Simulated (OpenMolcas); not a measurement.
**Multiconfigurational calculation for V²⁺**

V²⁺, among 8 point charges of −0.75 e at 1.86 Å, cube (Oh), whose field is part of the energies. Computed at this level: state-averaged CASSCF, active space 3 electrons in the shell 3d, basis ANO-RCC-VDZP, DKH2 scalar Hamiltonian, spin-orbit coupling by RASSI with atomic mean-field integrals (OpenMolcas).

## Output (extracts)
```
--- SEWARD ---
Basis set label: V.ANO-RCC...5S4P2D1F.

      Electronic valence basis set:
      ------------------
      Associated Effective Charge  23.000000 au
      Associated Actual Charge     23.000000 au
      Nuclear Model: Point charge

      Shell  nPrim  nBasis  Cartesian Spherical Contaminant
         s      21       5        X
         p      15       4        X
         d      10       2                 X
         f       6       1                 X
                  Relativistic Douglas-Kroll-Hess integrals:
                    - DKH order of Hamiltonian: 2
                    - DKH order of Properties : 0
                  Atomic mean-field integrals
--- RASSCF ---
Wave function specifications:
      -----------------------------

      Number of closed shell electrons          18
      Number of electrons in active shells       3
      Max number of holes in RAS1 space          0
      Max nr of electrons in RAS3 space          0
      Number of inactive orbitals                9
      Number of active orbitals                  5
      Number of secondary orbitals              20
      Spin quantum number                      1.5
      State symmetry                             1
Orbital specifications:
      -----------------------

      Symmetry species                           1   2
                                                ag  au
      Frozen orbitals                            0   0
      Inactive orbitals                          3   6
      Active orbitals                            5   0
      RAS1 orbitals                              0   0
      RAS2 orbitals                              5   0
      RAS3 orbitals                              0   0
      Secondary orbitals                         7  13
      Deleted orbitals                           0   0
      Number of basis functions                 15  19
      Number of CSFs                            10
      Number of root(s) required                10
      Iter CI   SX   CI       RASSCF       Energy    max ROT     max BLB   max BLB  Level Ln srch  Step   QN
          iter iter root      energy       change     param      element    value   shift minimum  type update
 Nr of preliminary CI iterations:   1
        1   1    6    0  -950.78486681    0.00E+00  -8.45E-02    5  11 2 -1.23E-01*  0.70   0.00    SX    NO
        2   1    5    0  -950.81760869   -3.27E-02* -1.39E-02    6  12 2  5.19E-02*  0.80   0.00    SX    NO
        3   1    5    0  -950.81969129   -2.08E-03* -9.29E-03    6  12 2  1.20E-02*  0.80   0.00    SX    NO
        4   1    5    0  -950.82010203   -4.11E-04* -4.38E-03    6  12 2  6.06E-03*  0.80   0.00    SX    NO
        5   1    5    0  -950.82019774   -9.57E-05* -4.12E-03    6  12 2  2.61E-03*  0.80   1.96    LS   YES
        6   1    4    0  -950.82022779   -3.01E-05* -4.16E-04    4  10 2 -6.53E-04*  0.80   1.01    QN   YES
        7   1    4    0  -950.82022859   -8.01E-07*  3.63E-04    6  12 2 -2.34E-04*  0.80   1.87    LS   YES
        8   1    4    0  -950.82022881   -2.23E-07*  1.35E-04    4  10 2  1.33E-04*  0.80   1.00    QN   YES
        9   1    4    0  -950.82022886   -4.87E-08*  4.76E-05    6   9 2  6.64E-05   0.80   1.25    QN   YES
       10   1    3    0  -950.82022887   -6.25E-09   6.80E-06    6   9 2  1.93E-05   0.80   1.22    QN   YES
      Convergence after 10 iterations
       11   1    3    0  -950.82022887   -4.00E-10   6.80E-06    6   9 2  1.71E-06   0.80   1.22    QN   YES
      Natural orbitals and occupation numbers for root  1
      sym 1:   0.103154   0.896846   1.000000   0.103154   0.896846
      Natural orbitals and occupation numbers for root  2
      sym 1:   0.111476   0.111476   0.888524   0.888524   1.000000
      Natural orbitals and occupation numbers for root  3
      sym 1:   1.000000   0.115119   0.884881   0.115119   0.884881
::    RASSCF root number  1 Total energy:   -950.85261122
::    RASSCF root number  2 Total energy:   -950.85261122
::    RASSCF root number  3 Total energy:   -950.85261122
::    RASSCF root number  4 Total energy:   -950.83574877
::    RASSCF root number  5 Total energy:   -950.83574877
::    RASSCF root number  6 Total energy:   -950.83574877
::    RASSCF root number  7 Total energy:   -950.81462677
::    RASSCF root number  8 Total energy:   -950.77419398
::    RASSCF root number  9 Total energy:   -950.77419398
::    RASSCF root number 10 Total energy:   -950.77419398
--- RASSCF ---
Wave function specifications:
      -----------------------------

      Number of closed shell electrons          18
      Number of electrons in active shells       3
      Max number of holes in RAS1 space          0
      Max nr of electrons in RAS3 space          0
      Number of inactive orbitals                9
      Number of active orbitals                  5
      Number of secondary orbitals              20
      Spin quantum number                      0.5
      State symmetry                             1
Orbital specifications:
      -----------------------

      Symmetry species                           1   2
                                                ag  au
      Frozen orbitals                            0   0
      Inactive orbitals                          3   6
      Active orbitals                            5   0
      RAS1 orbitals                              0   0
      RAS2 orbitals                              5   0
      RAS3 orbitals                              0   0
      Secondary orbitals                         7  13
      Deleted orbitals                           0   0
      Number of basis functions                 15  19
      Number of CSFs                            40
      Number of root(s) required                40
      Iter CI   SX   CI       RASSCF       Energy    max ROT     max BLB   max BLB  Level Ln srch  Step   QN
          iter iter root      energy       change     param      element    value   shift minimum  type update
 Nr of preliminary CI iterations:   1
        1   1    3    0  -950.72636053    0.00E+00  -1.40E-02    7  14 1 -1.20E-02*  0.80   0.00    SX    NO
        2   1    5    0  -950.72740797   -1.05E-03*  4.13E-03    6  10 2 -1.09E-02*  0.78   0.00    SX    NO
        3   1    5    0  -950.72758397   -1.76E-04*  2.07E-03    6  10 2 -4.15E-03*  0.78   0.00    SX    NO
        4   1    5    0  -950.72762228   -3.83E-05* -9.36E-04    6  10 2 -1.97E-03*  0.78   0.00    SX    NO
        5   1    4    0  -950.72763072   -8.45E-06* -8.27E-04    6  10 2 -8.99E-04*  0.78   1.89    LS   YES
        6   1    4    0  -950.72763312   -2.40E-06*  1.82E-05    6   7 2  6.95E-05   0.78   1.00    QN   YES
        7   1    3    0  -950.72763312   -6.36E-09  -1.32E-05    6   7 2  2.55E-05   0.78   1.63    QN   YES
      Convergence after  7 iterations
        8   1    3    0  -950.72763313   -1.29E-09  -1.32E-05    6   7 2 -2.58E-06   0.78   1.63    QN   YES
      Natural orbitals and occupation numbers for root  1
      sym 1:   0.067015   0.972902   0.054572   0.101061   1.804451
      Natural orbitals and occupation numbers for root  2
      sym 1:   0.081417   1.804451   0.093859   0.047371   0.972902
      Natural orbitals and occupation numbers for root  3
      sym 1:   0.387567   1.162024   0.628590   0.194011   0.627808
::    RASSCF root number  1 Total energy:   -950.79717396
::    RASSCF root number  2 Total energy:   -950.79717396
::    RASSCF root number  3 Total energy:   -950.78424397
::    RASSCF root number  4 Total energy:   -950.78424397
::    RASSCF root number  5 Total energy:   -950.78424397
::    RASSCF root number  6 Total energy:   -950.78201203
::    RASSCF root number  7 Total energy:   -950.78201203
::    RASSCF root number  8 Total energy:   -950.78201203
::    RASSCF root number  9 Total energy:   -950.76909032
::    RASSCF root number 10 Total energy:   -950.76442744
::    RASSCF root number 11 Total energy:   -950.76442744
::    RASSCF root number 12 Total energy:   -950.76442744
::    RASSCF root number 13 Total energy:   -950.75721534
::    RASSCF root number 14 Total energy:   -950.75721534
::    RASSCF root number 15 Total energy:   -950.75721534
::    RASSCF root number 16 Total energy:   -950.75274839
::    RASSCF root number 17 Total energy:   -950.75274839
::    RASSCF root number 18 Total energy:   -950.75274839
::    RASSCF root number 19 Total energy:   -950.74553382
::    RASSCF root number 20 Total energy:   -950.74553382
::    RASSCF root number 21 Total energy:   -950.73605201
::    RASSCF root number 22 Total energy:   -950.73605201
::    RASSCF root number 23 Total energy:   -950.73605201
::    RASSCF root number 24 Total energy:   -950.73594382
::    RASSCF root number 25 Total energy:   -950.73594382
::    RASSCF root number 26 Total energy:   -950.73594382
::    RASSCF root number 27 Total energy:   -950.73564801
::    RASSCF root number 28 Total energy:   -950.73564801
::    RASSCF root number 29 Total energy:   -950.69193579
::    RASSCF root number 30 Total energy:   -950.69193579
--- RASSI ---
SPIN-FREE ENERGIES:
  (Shifted by EMIN (a.u.) =       -950.8526112212)

 SF State       Relative EMIN(au)   Rel lowest level(eV)    D:o, cm**(-1)      L_eff

     1             0.0000000000        0.0000000000              0.0000         3.0
     2             0.0000000000        0.0000000000              0.0000         3.0
     3             0.0000000000        0.0000000000              0.0000         3.0
     4             0.0168624492        0.4588506190           3700.8798         3.0
     5             0.0168624492        0.4588506190           3700.8798         3.0
     6             0.0168624492        0.4588506190           3700.8798         3.0
     7             0.0379844532        1.0336096270           8336.6239         3.0
    11             0.0554372626        1.5085247641          12167.0728         4.0
    12             0.0554372626        1.5085247641          12167.0728         4.0
    13             0.0683672538        1.8603677501          15004.8778         3.9
    14             0.0683672538        1.8603677501          15004.8778         3.9
    15             0.0683672538        1.8603677501          15004.8778         3.9
    16             0.0705991871        1.9211017486          15494.7306         4.3
    17             0.0705991871        1.9211017486          15494.7306         4.3
    18             0.0705991871        1.9211017486          15494.7306         4.3
    10             0.0784172379        2.1338417501          17210.5944         1.0
     8             0.0784172379        2.1338417501          17210.5944         1.0
     9             0.0784172379        2.1338417501          17210.5944         1.0
    19             0.0835209011        2.2727195000          18330.7190         4.0
    20             0.0881837776        2.3996028324          19354.1021         2.9
    21             0.0881837776        2.3996028324          19354.1021         2.9
    22             0.0881837776        2.3996028324          19354.1021         2.9
    23             0.0953958791        2.5958541137          20936.9754         4.4
    24             0.0953958791        2.5958541137          20936.9754         4.4
    25             0.0953958791        2.5958541137          20936.9754         4.4
    26             0.0998628271        2.7174059595          21917.3572         4.7
    27             0.0998628271        2.7174059595          21917.3572         4.7
    28             0.0998628271        2.7174059595          21917.3572         4.7
    29             0.1070774053        2.9137246326          23500.7740         4.4
    30             0.1070774053        2.9137246326          23500.7740         4.4
    31             0.1165592089        3.1717376537          25581.7894         3.1
    32             0.1165592089        3.1717376537          25581.7894         3.1
    33             0.1165592089        3.1717376537          25581.7894         3.1
    34             0.1166674059        3.1746818444          25605.5359         4.1
    35             0.1166674059        3.1746818444          25605.5359         4.1
    36             0.1166674059        3.1746818444          25605.5359         4.1
    37             0.1169632135        3.1827311779          25670.4582         3.0
    38             0.1169632135        3.1827311779          25670.4582         3.0
    39             0.1606754304        4.3722011967          35264.1809         3.0
    40             0.1606754304        4.3722011967          35264.1809         3.0
Eigenvalues of complex Hamiltonian:
   -----------------------------------
  (Shifted by EMIN (a.u.) =       -950.8526112212)

 SO State       Relative EMIN(au)   Rel lowest level(eV)    D:o, cm**(-1)     J-value

     1            -0.0007114582        0.0000000000              0.0000         2.2
     2            -0.0007114582        0.0000000000              0.0000         2.2
     3            -0.0007114582        0.0000000000              0.0000         2.1
     4            -0.0007114582        0.0000000000              0.0000         2.1
     5            -0.0006381996        0.0019934683             16.0784         2.3
     6            -0.0006381996        0.0019934683             16.0784         2.3
     7             0.0003567824        0.0290683069            234.4517         3.4
     8             0.0003567824        0.0290683069            234.4517         3.3
     9             0.0003567824        0.0290683069            234.4517         2.6
    10             0.0003567824        0.0290683069            234.4517         2.7
    11             0.0009971044        0.0464923559            374.9861         3.4
    12             0.0009971044        0.0464923559            374.9861         3.4
    13             0.0165060145        0.4685112996           3778.7985         2.5
    14             0.0165060145        0.4685112996           3778.7985         2.5
    15             0.0166757180        0.4731291671           3816.0441         2.6
    16             0.0166757180        0.4731291671           3816.0441         2.7
    17             0.0166757180        0.4731291671           3816.0441         2.7
    18             0.0166757180        0.4731291671           3816.0441         2.6
    19             0.0170768914        0.4840456502           3904.0915         2.9
    20             0.0170768914        0.4840456502           3904.0915         2.9
    21             0.0171267695        0.4854029032           3915.0384         3.0
    22             0.0171267695        0.4854029032           3915.0384         2.8
    23             0.0171267695        0.4854029032           3915.0384         3.3
    24             0.0171267695        0.4854029032           3915.0384         3.0
    25             0.0380101838        1.0536695572           8498.4181         2.7
    26             0.0380101838        1.0536695572           8498.4181         3.0
    27             0.0380101838        1.0536695572           8498.4181         3.0
    28             0.0380101838        1.0536695572           8498.4181         2.7
    29             0.0553919981        1.5266528189          12313.2854         3.5
    30             0.0553919981        1.5266528189          12313.2854         3.5
    31             0.0553919981        1.5266528189          12313.2854         2.9
    32             0.0553919981        1.5266528189          12313.2854         2.9
    33             0.0678500271        1.8656530562          15047.5067         2.8
    34             0.0678500271        1.8656530562          15047.5067         2.8
    35             0.0685696455        1.8852348709          15205.4447         3.2
    36             0.0685696455        1.8852348709          15205.4447         3.2
    37             0.0685696455        1.8852348710          15205.4447         3.5
    38             0.0685696455        1.8852348710          15205.4447         3.5
    39             0.0701263963        1.9275962178          15547.1120         3.4
    40             0.0701263963        1.9275962178          15547.1120         3.4
    41             0.0709020656        1.9487032551          15717.3517         3.8
Weights of the five most important spin-orbit-free states for each spin-orbit state.

 SO State  Total energy (au)           Spin-free states, spin, and weights
 -------------------------------------------------------------------------------------------------------
    1        -0.000711       3 1.5  0.5764    2 1.5  0.2651    1 1.5  0.1542    6 1.5  0.0016    4 1.5  0.0012
    2        -0.000711       3 1.5  0.4988    1 1.5  0.3383    2 1.5  0.1586    5 1.5  0.0017    4 1.5  0.0016
    3        -0.000711       1 1.5  0.4490    2 1.5  0.3940    3 1.5  0.1527    6 1.5  0.0019    4 1.5  0.0013
    4        -0.000711       2 1.5  0.5099    1 1.5  0.3861    3 1.5  0.0997    5 1.5  0.0016    4 1.5  0.0012
    5        -0.000638       3 1.5  0.3331    2 1.5  0.3331    1 1.5  0.3331    4 1.5  0.0002    6 1.5  0.0002
    6        -0.000638       3 1.5  0.3331    1 1.5  0.3331    2 1.5  0.3331    6 1.5  0.0002    5 1.5  0.0002
    7         0.000357       3 1.5  0.5930    1 1.5  0.2586    2 1.5  0.1459    4 1.5  0.0008    5 1.5  0.0008
    8         0.000357       3 1.5  0.5438    1 1.5  0.3735    2 1.5  0.0802    4 1.5  0.0008    5 1.5  0.0008
    9         0.000357       2 1.5  0.5192    1 1.5  0.4065    3 1.5  0.0717    6 1.5  0.0008    5 1.5  0.0008
   10         0.000357       2 1.5  0.5847    1 1.5  0.2913    3 1.5  0.1215    6 1.5  0.0008    5 1.5  0.0008
   11         0.000997       3 1.5  0.3330    1 1.5  0.3330    2 1.5  0.3330    4 1.5  0.0003    6 1.5  0.0003
   12         0.000997       3 1.5  0.3330    2 1.5  0.3330    1 1.5  0.3330    5 1.5  0.0003    4 1.5  0.0003
```

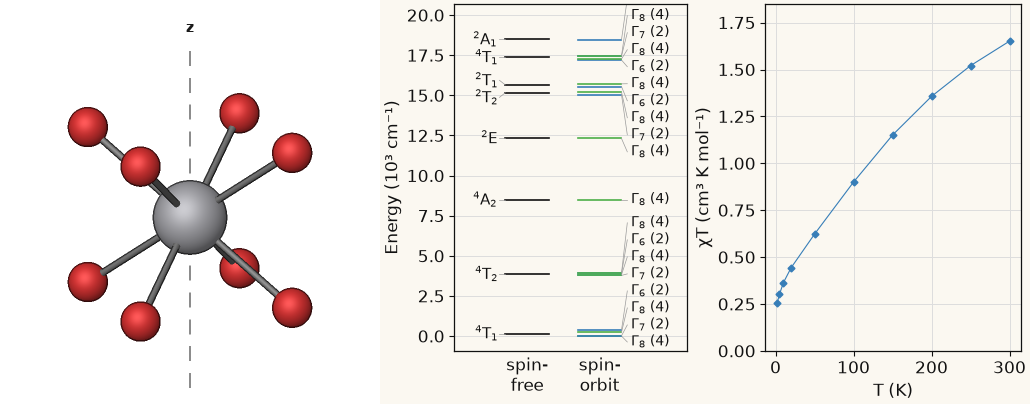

Fig. 1: V²⁺ (3d³) among 8 point charges of −0.75 e at 1.86 Å, arranged as: cube (Oh), with its levels and susceptibility. Labels give the representation in O, Td, D4 or D3 as the site allows (double group for half-integer spin) where it could be assigned and, in brackets, the degeneracy; spin-free states, where drawn, share the zero of the spin-orbit levels. Powder susceptibility by Van Vleck's formula. The ground level is Γ₈, 4-fold degenerate, 100 % from states of spin multiplicity 4. The next level lies at 16 cm⁻¹ (Γ₇). The lowest spin-free state is ⁴T₁, from the free-ion F term; of the same spin there follow at 3,700 cm⁻¹ (⁴T₂), 8,340 cm⁻¹ (⁴A₂) and 17,200 cm⁻¹ (⁴T₁) above it. χT is 0.254 cm³ K mol⁻¹ at 2 K and 1.65 at 300 K, an effective moment of 3.63 μB.

## Input
```
&GATEWAY
Coord
1

V 0.0 0.0 0.0
Basis=ANO-RCC-VDZP
Group=XYZ
NoMove
AngMom=0.0 0.0 0.0
AMFI
XField
4 Angstrom 0
1.073872 1.073872 1.073872 -0.750000
1.073872 1.073872 -1.073872 -0.750000
1.073872 -1.073872 1.073872 -0.750000
1.073872 -1.073872 -1.073872 -0.750000
&SEWARD
&RASSCF
FileOrb=start.orb
Symmetry=1
Spin=4
nActEl=3 0 0
Inactive=3 6
Ras2=5 0
CIRoot=10 10 1
SDav=10
CIMx=300
Iter=120 100
PrWF=0.3
OrbListing=Nothing
MaxOrb=0
>>> COPY $Project.JobIph JOB001
&RASSCF
FileOrb=start.orb
Symmetry=1
Spin=2
nActEl=3 0 0
Inactive=3 6
Ras2=5 0
CIRoot=40 40 1
SDav=40
CIMx=300
Iter=120 100
PrWF=0.3
OrbListing=Nothing
MaxOrb=0
>>> COPY $Project.JobIph JOB002
&RASSI
NrOfJobIphs=2 10 40
1 2 3 4 5 6 7 8 9 10
1 2 3 4 5 6 7 8 9 10 11 12 13 14 15 16 17 18 19 20 21 22 23 24 25 26 27
28 29 30 31 32 33 34 35 36 37 38 39 40
IphNames
JOB001
JOB002
EJob
SpinOrbit
DIPRint=1.0
SOCoupling=1000.0
Subsets=2
Property=9
'ANGMOM' 1 'ANGMOM' 2 'ANGMOM' 3 'MLTPL  1' 1 'MLTPL  1' 2 'MLTPL  1' 3
'AMFI' 1 'AMFI' 2 'AMFI' 3
SOProperty=3
'ANGMOM' 1 'ANGMOM' 2 'ANGMOM' 3
```

The file start.orb holds starting orbitals from an earlier step. A driver script formed the levels outside the program, from RASSI's spin-orbit matrix and the active-space energies, averaged over the components of each term or state.

Run as:
```bash
OMP_NUM_THREADS=1 MOLCAS_MEM=1689 MOLCAS_PROJECT=a pymolcas a.inp > a.log  # once for each step of the input, in one work folder
```

## Summary

- outcome: converged
- energy of the lowest spin-free term: −950.85261 hartree
- energy of the lowest spin-orbit level: −950.85332 hartree
- largest spread among components of a term: 0.0 cm⁻¹
- hardware: 1 thread of Intel Xeon (Granite Rapids), 192 GiB of memory available, shared host
- wall time: 7.5 s
- peak memory: 0.35 GiB

## Notes

Without dynamic correlation the splittings between terms come out too large, often by 20 to 50 %. Limits: point charges lack covalency, field too small at true ligand charges.
